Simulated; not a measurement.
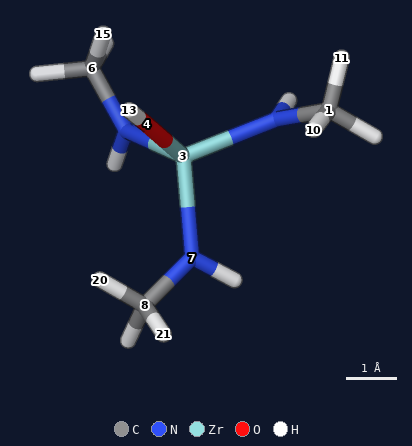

Figure 1. The input geometry (stick view, seen at a tilt; atoms are numbered from 1 in the order of the input). Sticks mark near contacts.

Molecular dynamics, with input and output: C$_{3}$H$_{13}$N$_{3}$OZr (part 1 of 2)

C$_{3}$H$_{13}$N$_{3}$OZr, computed with RKS BLYP-d3bj/def2-SVP.

The geometry comes from this level: PBE0-D4/def2-TZVP. Figures and captions count atoms from 1; the log counts them from 0 in places.

**Input file**
```yaml
crystal:
  periodic: [false, false, false]
  atoms:
    - {symbol: C, position_ang: [-2.132869, -2.028675, -1.051984]}
    - {symbol: N, position_ang: [-1.773975, -0.747856, -0.482912]}
    - {symbol: Zr, position_ang: [0.118931, -0.049464, -0.151037]}
    - {symbol: O, position_ang: [1.339514, -0.501884, -1.596435]}
    - {symbol: N, position_ang: [-0.043493, 1.971318, 0.117762]}
    - {symbol: C, position_ang: [-0.080652, 2.982744, -0.916097]}
    - {symbol: N, position_ang: [0.706472, -0.825855, 1.647474]}
    - {symbol: C, position_ang: [2.057207, -0.880767, 2.162684]}
    - {symbol: H, position_ang: [-2.787827, -2.612740, -0.392183]}
    - {symbol: H, position_ang: [-1.234547, -2.632936, -1.217058]}
    - {symbol: H, position_ang: [-2.635351, -1.938133, -2.023983]}
    - {symbol: H, position_ang: [-2.587556, -0.162724, -0.346726]}
    - {symbol: H, position_ang: [1.953308, -0.756089, -2.276812]}
    - {symbol: H, position_ang: [-0.009488, 2.386031, 1.039613]}
    - {symbol: H, position_ang: [-0.085183, 2.511373, -1.904449]}
    - {symbol: H, position_ang: [0.789327, 3.651956, -0.889602]}
    - {symbol: H, position_ang: [-0.982092, 3.607044, -0.860813]}
    - {symbol: H, position_ang: [0.059306, -1.312840, 2.253129]}
    - {symbol: H, position_ang: [2.156231, -0.382676, 3.136086]}
    - {symbol: H, position_ang: [2.743012, -0.370370, 1.478143]}
    - {symbol: H, position_ang: [2.429725, -1.907458, 2.275180]}
basis:
  gaussian: {orbitals: def2-SVP}
hamiltonian: {xc: {name: BLYP}, dispersion: d3bj}
md: {timestep: 0.5 fs, n_steps: 50, ensemble: nvt_langevin, temperature: 500, initial_velocities: maxwell_boltzmann, friction: 0.01, seed: 55}
```

Machine: 4 CPU threads, shared host.

Command:
```bash
dft run in.yaml --threads 4 --pin off --events-out ev --progress --plain --max-ram 66560MiB --backend cuda --devices 0, --max-vram 37GiB
```

**The program's output**
```
Functional definition: BLYP
  name "BLYP"
  cite "Becke, Phys. Rev. A 38, 3098 (1988) doi:10.1103/PhysRevA.38.3098"
  cite "Lee, Yang & Parr, Phys. Rev. B 37, 785 (1988) doi:10.1103/PhysRevB.37.785"
  parameter beta = 0.0042
  parameter a = 0.04918
  parameter b = 0.132
  parameter c = 0.2533
  parameter d = 0.349
  exchange = b88_x(beta = beta)
  correlation = lyp_c(a = a, b = b, c = c, d = d)
2165 factors; their error is unknown
mean field evaluation 1: about -11074.6321 eV, gradient 1.3e2 eV
mean field evaluation 2: about -10845.9569 eV, gradient 3.2e2 eV
mean field evaluation 4: about -11110.3958 eV, gradient 2.8e1 eV
mean field evaluation 8: about -11112.4392 eV, gradient 1.9e-1 eV
mean field evaluation 16: about -11112.3488 eV, gradient 1.0e-3 eV
mean field -11112.34883566 eV, -408.3712874901 hartree, gradient 1.8e-5 eV, S^2 0.000000; 0 other end points of the search recorded, 0 dependent functions left out
the calculation of the forces begins
reference -11112.34941694 eV, -408.3713088514 hartree; 36, 36 occupied and 158, 158 virtual orbitals, 2165 factors
md step     0: t =     0.00 fs  T =   476.2 K  F+E_penalty+E_count = -11113.35857427 eV  E_kin = 1.292600 eV  (32 SCF iters)
these checks for a lower state are left out or cut short: starts, cluster_reference, orbital_swaps, neighbouring_geometries, increment
2165 factors; their error is unknown
mean field -11112.26089009 eV, -408.3680555497 hartree, gradient 8.1e-6 eV, S^2 0.000000; 0 other end points of the search recorded, 0 dependent functions left out
the calculation of the forces begins
reference -11112.26147093 eV, -408.3680768953 hartree; 36, 36 occupied and 158, 158 virtual orbitals, 2165 factors
md step     1: t =     0.50 fs  T =   424.3 K  F+E_penalty+E_count = -11113.27102713 eV  E_kin = 1.151769 eV  (32 SCF iters, 3 dispersion substeps)
[... from here on the SCF iterations and repeated set-up lines of each step are left out, up to the last step ...]
md step     2: t =     1.00 fs  T =   370.4 K  F+E_penalty+E_count = -11113.13204420 eV  E_kin = 1.005408 eV  (33 SCF iters, 3 dispersion substeps)
md step     3: t =     1.50 fs  T =   323.5 K  F+E_penalty+E_count = -11112.99295309 eV  E_kin = 0.878010 eV  (33 SCF iters, 3 dispersion substeps)
md step     4: t =     2.00 fs  T =   288.5 K  F+E_penalty+E_count = -11112.90572250 eV  E_kin = 0.783115 eV  (33 SCF iters, 3 dispersion substeps)
md step     5: t =     2.50 fs  T =   280.0 K  F+E_penalty+E_count = -11112.88494174 eV  E_kin = 0.760045 eV  (34 SCF iters, 3 dispersion substeps)
md step     6: t =     3.00 fs  T =   302.9 K  F+E_penalty+E_count = -11112.91191939 eV  E_kin = 0.822263 eV  (34 SCF iters, 3 dispersion substeps)
md step     7: t =     3.50 fs  T =   319.7 K  F+E_penalty+E_count = -11112.95040796 eV  E_kin = 0.867819 eV  (34 SCF iters, 3 dispersion substeps)
md step     8: t =     4.00 fs  T =   312.8 K  F+E_penalty+E_count = -11112.96906216 eV  E_kin = 0.849105 eV  (34 SCF iters, 3 dispersion substeps)
md step     9: t =     4.50 fs  T =   287.0 K  F+E_penalty+E_count = -11112.95015559 eV  E_kin = 0.778923 eV  (34 SCF iters, 3 dispersion substeps)
md step    10: t =     5.00 fs  T =   272.6 K  F+E_penalty+E_count = -11112.90074017 eV  E_kin = 0.740038 eV  (34 SCF iters, 3 dispersion substeps)
md step    11: t =     5.50 fs  T =   241.9 K  F+E_penalty+E_count = -11112.83686007 eV  E_kin = 0.656641 eV  (34 SCF iters, 3 dispersion substeps)
md step    12: t =     6.00 fs  T =   228.5 K  F+E_penalty+E_count = -11112.78039073 eV  E_kin = 0.620249 eV  (34 SCF iters, 3 dispersion substeps)
md step    13: t =     6.50 fs  T =   215.3 K  F+E_penalty+E_count = -11112.74479281 eV  E_kin = 0.584358 eV  (34 SCF iters, 3 dispersion substeps)
md step    14: t =     7.00 fs  T =   211.4 K  F+E_penalty+E_count = -11112.72989378 eV  E_kin = 0.573775 eV  (34 SCF iters, 3 dispersion substeps)
md step    15: t =     7.50 fs  T =   209.2 K  F+E_penalty+E_count = -11112.72920305 eV  E_kin = 0.567962 eV  (34 SCF iters, 3 dispersion substeps)
md step    16: t =     8.00 fs  T =   224.3 K  F+E_penalty+E_count = -11112.74160064 eV  E_kin = 0.608985 eV  (34 SCF iters, 3 dispersion substeps)
md step    17: t =     8.50 fs  T =   247.1 K  F+E_penalty+E_count = -11112.77436903 eV  E_kin = 0.670739 eV  (34 SCF iters, 3 dispersion substeps)
md step    18: t =     9.00 fs  T =   271.1 K  F+E_penalty+E_count = -11112.82926802 eV  E_kin = 0.735897 eV  (34 SCF iters, 3 dispersion substeps)
md step    19: t =     9.50 fs  T =   298.0 K  F+E_penalty+E_count = -11112.89923957 eV  E_kin = 0.809000 eV  (35 SCF iters, 3 dispersion substeps)
md step    20: t =    10.00 fs  T =   324.0 K  F+E_penalty+E_count = -11112.97464275 eV  E_kin = 0.879614 eV  (34 SCF iters, 3 dispersion substeps)
md step    21: t =    10.50 fs  T =   340.1 K  F+E_penalty+E_count = -11113.03875744 eV  E_kin = 0.923314 eV  (34 SCF iters, 3 dispersion substeps)
md step    22: t =    11.00 fs  T =   360.1 K  F+E_penalty+E_count = -11113.07934637 eV  E_kin = 0.977448 eV  (34 SCF iters, 3 dispersion substeps)
md step    23: t =    11.50 fs  T =   369.2 K  F+E_penalty+E_count = -11113.08313819 eV  E_kin = 1.002314 eV  (34 SCF iters, 3 dispersion substeps)
md step    24: t =    12.00 fs  T =   348.1 K  F+E_penalty+E_count = -11113.04831479 eV  E_kin = 0.944956 eV  (34 SCF iters, 3 dispersion substeps)
md step    25: t =    12.50 fs  T =   342.7 K  F+E_penalty+E_count = -11112.99813786 eV  E_kin = 0.930332 eV  (34 SCF iters, 3 dispersion substeps)
md step    26: t =    13.00 fs  T =   321.5 K  F+E_penalty+E_count = -11112.95434021 eV  E_kin = 0.872605 eV  (34 SCF iters, 3 dispersion substeps)
md step    27: t =    13.50 fs  T =   307.8 K  F+E_penalty+E_count = -11112.92866835 eV  E_kin = 0.835457 eV  (34 SCF iters, 3 dispersion substeps)
md step    28: t =    14.00 fs  T =   310.2 K  F+E_penalty+E_count = -11112.92772463 eV  E_kin = 0.842013 eV  (34 SCF iters, 3 dispersion substeps)
md step    29: t =    14.50 fs  T =   337.2 K  F+E_penalty+E_count = -11112.94238162 eV  E_kin = 0.915310 eV  (34 SCF iters, 3 dispersion substeps)
md step    30: t =    15.00 fs  T =   348.4 K  F+E_penalty+E_count = -11112.95725395 eV  E_kin = 0.945602 eV  (34 SCF iters, 3 dispersion substeps)
md step    31: t =    15.50 fs  T =   351.6 K  F+E_penalty+E_count = -11112.96410186 eV  E_kin = 0.954491 eV  (34 SCF iters, 3 dispersion substeps)
md step    32: t =    16.00 fs  T =   345.6 K  F+E_penalty+E_count = -11112.95494925 eV  E_kin = 0.938112 eV  (34 SCF iters, 3 dispersion substeps)
md step    33: t =    16.50 fs  T =   354.3 K  F+E_penalty+E_count = -11112.92398157 eV  E_kin = 0.961828 eV  (33 SCF iters, 3 dispersion substeps)
md step    34: t =    17.00 fs  T =   335.9 K  F+E_penalty+E_count = -11112.87476110 eV  E_kin = 0.911686 eV  (34 SCF iters, 3 dispersion substeps)
md step    35: t =    17.50 fs  T =   314.4 K  F+E_penalty+E_count = -11112.82204908 eV  E_kin = 0.853542 eV  (34 SCF iters, 3 dispersion substeps)
md step    36: t =    18.00 fs  T =   303.5 K  F+E_penalty+E_count = -11112.78088282 eV  E_kin = 0.823704 eV  (34 SCF iters, 3 dispersion substeps)
md step    37: t =    18.50 fs  T =   300.9 K  F+E_penalty+E_count = -11112.75655297 eV  E_kin = 0.816659 eV  (34 SCF iters, 3 dispersion substeps)
md step    38: t =    19.00 fs  T =   301.5 K  F+E_penalty+E_count = -11112.74892296 eV  E_kin = 0.818534 eV  (34 SCF iters, 3 dispersion substeps)
md step    39: t =    19.50 fs  T =   321.6 K  F+E_penalty+E_count = -11112.75998981 eV  E_kin = 0.873092 eV  (34 SCF iters, 3 dispersion substeps)
md step    40: t =    20.00 fs  T =   316.6 K  F+E_penalty+E_count = -11112.77974868 eV  E_kin = 0.859494 eV  (36 SCF iters, 3 dispersion substeps)
md step    41: t =    20.50 fs  T =   334.1 K  F+E_penalty+E_count = -11112.80289242 eV  E_kin = 0.907029 eV  (34 SCF iters, 3 dispersion substeps)
md step    42: t =    21.00 fs  T =   368.6 K  F+E_penalty+E_count = -11112.82669406 eV  E_kin = 1.000492 eV  (34 SCF iters, 3 dispersion substeps)
md step    43: t =    21.50 fs  T =   371.2 K  F+E_penalty+E_count = -11112.84827350 eV  E_kin = 1.007660 eV  (34 SCF iters, 3 dispersion substeps)
md step    44: t =    22.00 fs  T =   374.1 K  F+E_penalty+E_count = -11112.86355063 eV  E_kin = 1.015600 eV  (34 SCF iters, 3 dispersion substeps)
md step    45: t =    22.50 fs  T =   383.0 K  F+E_penalty+E_count = -11112.86468030 eV  E_kin = 1.039747 eV  (34 SCF iters, 3 dispersion substeps)
md step    46: t =    23.00 fs  T =   377.4 K  F+E_penalty+E_count = -11112.85210280 eV  E_kin = 1.024442 eV  (34 SCF iters, 3 dispersion substeps)
md step    47: t =    23.50 fs  T =   374.5 K  F+E_penalty+E_count = -11112.82445063 eV  E_kin = 1.016639 eV  (34 SCF iters, 3 dispersion substeps)
md step    48: t =    24.00 fs  T =   356.0 K  F+E_penalty+E_count = -11112.78978429 eV  E_kin = 0.966235 eV  (34 SCF iters, 3 dispersion substeps)
md step    49: t =    24.50 fs  T =   330.8 K  F+E_penalty+E_count = -11112.76067693 eV  E_kin = 0.897889 eV  (34 SCF iters, 3 dispersion substeps)
these checks for a lower state are left out or cut short: starts, cluster_reference, orbital_swaps, neighbouring_geometries, increment
2165 factors; their error is unknown
mean field -11111.75417655 eV, -408.3494341709 hartree, gradient 1.4e-5 eV, S^2 0.000000; 0 other end points of the search recorded, 0 dependent functions left out
the calculation of the forces begins
reference -11111.75475662 eV, -408.3494554878 hartree; 36, 36 occupied and 158, 158 virtual orbitals, 2165 factors
2165 factors; their error is unknown
mean field evaluation 448: about -11111.7542 eV, gradient 2.2e-5 eV
mean field -11111.75417655 eV, -408.3494341709 hartree, gradient 3.1e-5 eV, S^2 0.000000; 1 other end points of the search recorded, 0 dependent functions left out
the calculation of the forces begins
reference -11111.75475662 eV, -408.3494554878 hartree; 36, 36 occupied and 158, 158 virtual orbitals, 2165 factors
md step    50: t =    25.00 fs  T =   334.7 K  F+E_penalty+E_count = -11112.74573007 eV  E_kin = 0.908442 eV  (36 SCF iters, 3 dispersion substeps)
```

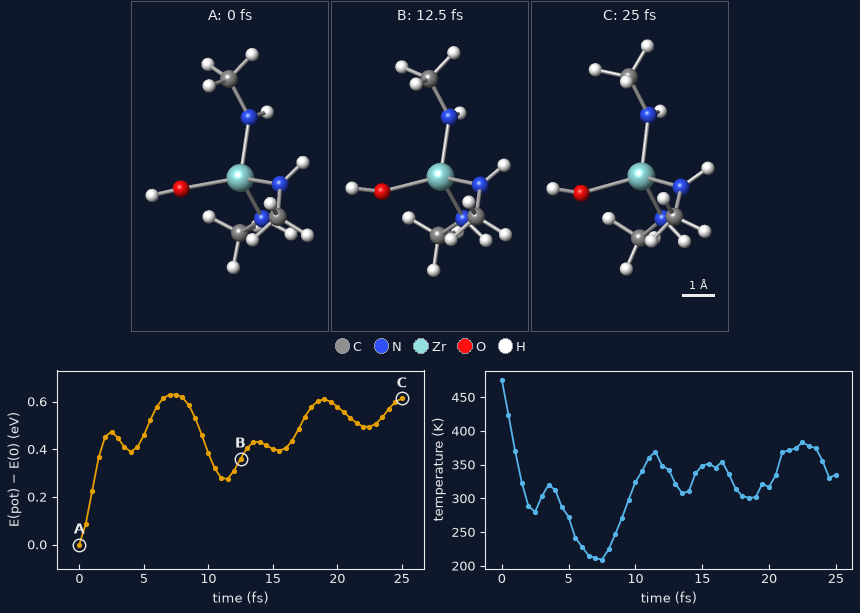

Figure 2. Frames of the molecular dynamics (ball-and-stick, seen at an oblique angle) above the curves, on which the letters mark them. The trajectory kept here has 51 frames over 25 fs. The temperature starts at 476 K, ranges from 209 to 476 K and averages 339 K over the second half. The potential energy ends 0.613 eV above its first value. After an unweighted best fit of the last frame on the first, the root-mean-square displacement is 0.28 Å, and H16 has moved furthest (0.67 Å).

Run time: the run behind this (21 atoms in its input) needed 2.2 min (wall time) on one NVIDIA H100 GPU, with 4 threads of AMD EPYC 7R13. The machine and GPU were shared, and the program was a development build.
